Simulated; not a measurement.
Li3SiN2 (12 atoms in the cell, total charge +10), run with an electronic-structure code.

```
crystal:
  lattice:
    - [3.7380804067, -0.0014415137, 0.0011503177]
    - [-1.8316614322, 5.0726139227, -0.0010814682]
    - [-0.0322013089, -2.729156024, 7.615374544]
  atoms:
    - { symbol: Li, position: [0.9378746296, 0.204444221, 0.8212110714] }
    - { symbol: Li, position: [0.9402215939, 0.2235381852, 0.3350480445] }
    - { symbol: Li, position: [0.3027060954, 0.9352332004, 0.6805266441] }
    - { symbol: Li, position: [0.2800216457, 0.8946496966, 0.2502727607] }
    - { symbol: Li, position: [0.7434913039, 0.8358345587, 0.9645437861] }
    - { symbol: Li, position: [0.7795256933, 0.8898359357, 0.4680714719] }
    - { symbol: Si, position: [0.5621469766, 0.4573738331, 0.6631893915] }
    - { symbol: Si, position: [0.5588700508, 0.4367625562, 0.0808906428] }
    - { symbol: "N", position: [0.7367601169, 0.8008886511, 0.6985584428] }
    - { symbol: "N", position: [0.7228699438, 0.7786478589, 0.2003263622] }
    - { symbol: "N", position: [0.5177422606, 0.3683011388, 0.8535389165] }
    - { symbol: "N", position: [0.4177696893, 0.1744901645, 0.4838224654] }
basis:
  ecutwfc: 420
kpoints:
  mp_grid: { grid: [8, 6, 4] }
hamiltonian:
  xc: pbe
scf:
  occupations: { method: gaussian, width: 0.02 }
  max_iter: 100
output:
  forces: true
  eigenvalues: true
  stress: true
total_charge: 10
```

Command:
```bash
dft run input.yaml --threads 1 --pin off --max-ram 2560MiB --backend cpu --events-out ev --progress --plain --runs-dir out
```

How does the iteration go?

Answer. It converged, after 23 iterations. The residual falls almost steadily, with no more than small rises or pauses. The input holds a fault (a charge that the system can't hold). The SCF closed all the same, which doesn't make the results meaningful for the real system.

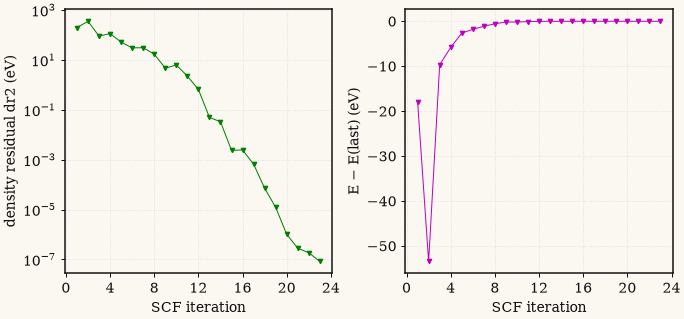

SCF iterations of a calculation: density residual dr2, Harris–Foulkes energy less its last value. The starting density is a sum of atomic densities corrected by a trained network.

Timing: the run behind this (12 atoms in its input) took 94 s (wall time) on one thread of Arm Neoverse V1, with a peak memory of 0.59 GiB. The host was shared, and the program was a development build.
